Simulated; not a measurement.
Consider this structure.

```cif
data_structure
_symmetry_space_group_name_H-M 'P 4 m m'
_symmetry_Int_Tables_number 99
_cell_length_a 4.3568
_cell_length_b 4.3568
_cell_length_c 3.8938
_cell_angle_alpha 90.000
_cell_angle_beta 90.000
_cell_angle_gamma 90.000
_cell_volume 73.91
loop_
_atom_site_label
_atom_site_type_symbol
_atom_site_symmetry_multiplicity
_atom_site_Wyckoff_symbol
_atom_site_fract_x
_atom_site_fract_y
_atom_site_fract_z
_atom_site_occupancy
Ba1 Ba 1 b 0.50000 0.50000 0.61390 1
Au1 Au 1 a 0.00000 0.00000 0.97669 1
O1 O 2 c 0.50000 0.00000 0.95471 1
```

### What would you see if this were drawn?

Its composition is BaAuO₂. The symmetry is that of P4mm (No. 99), on a primitive tetragonal lattice. With Z = 1, the cell contains 1 Ba, 1 Au, 2 O. The numbers of neighbours within bonding distance are Ba 4, Au 4 and O 4.

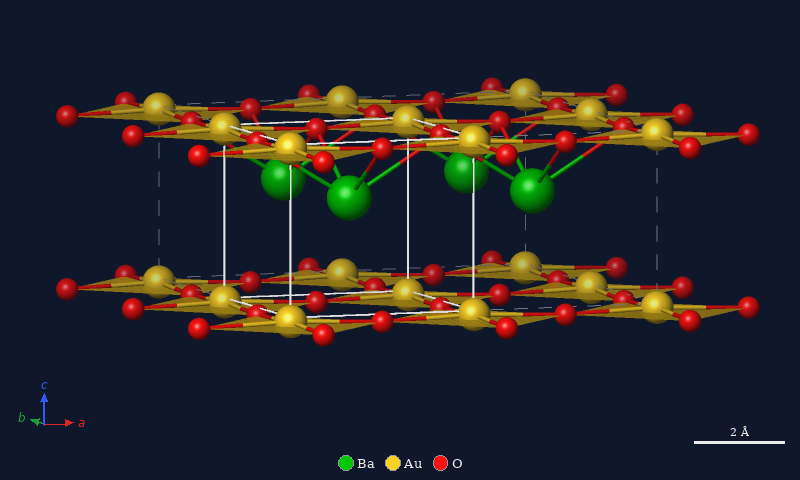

The structure above is drawn in polyhedral style and viewed slightly off an axis. The picture spans 2×2×1 cells, one conventional unit cell being drawn with solid lines. A few atoms beyond the faces are included. Colours: barium green, gold yellow, oxygen red.

The initial geometry was a structure listed in the Materials Project. The cell was then strained or its atoms displaced on purpose. It went into a calculation with the program.

At this level of theory the cell isn't at rest (forces up to 1.5 eV/Å), so its distances can differ from those at equilibrium, the more so the softer the solid.

The PBE single point behind this (4 atoms in its input) took 20 s of wall time on one thread (processor not recorded). The program was a development build.
